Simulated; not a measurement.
# Cs₂Se: zone-centre modes as displacements

Cs₂Se in the trigonal space group P3̄m1, a = 5.347 Å and c = 5.231 Å. The arrows show how the atoms move in two of the vibrations at the zone centre; half a period later all arrows turn round. Modes computed with LDA by linear response (a plane-wave cutoff of 420 eV and 6 × 6 × 6 k-points), at the computed lattice constants.

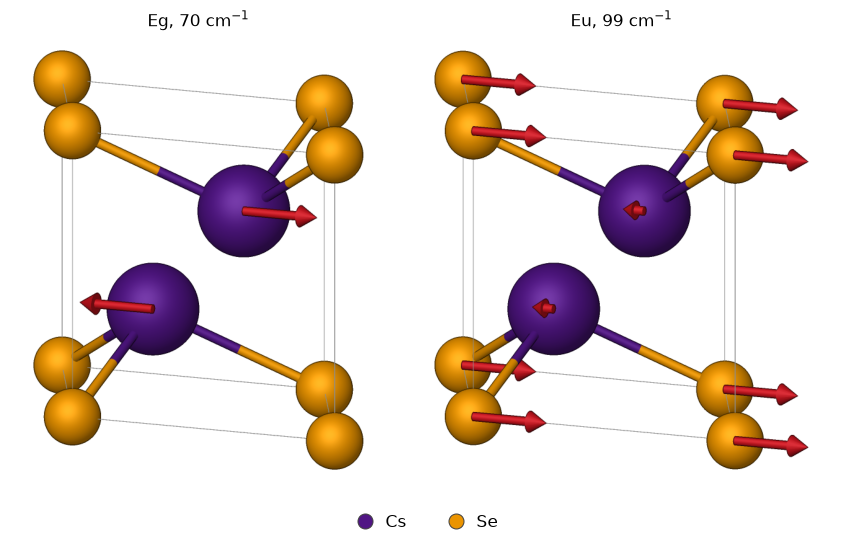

The Eg mode at 70 cm⁻¹ is twofold, so the motion can also point elsewhere; in it only Cs atoms move. It absorbs no infrared light. The Eu mode at 99 cm⁻¹ is twofold, so the motion can also point elsewhere; in it Se has 77 % of the kinetic energy. It absorbs infrared light. For polar vibrations these are the transverse frequencies; the longitudinal partner, which the crystal's own electric field lifts, lies higher.

Whether Cs₂Se takes this structure at room conditions isn't tested here.

Run time: 2.1 min on 2 threads of Arm Neoverse V1, shared host (DFPT phonons, LDA, Cs2Se, 3 atoms, k-mesh 6×6×6, cutoff 420 eV).
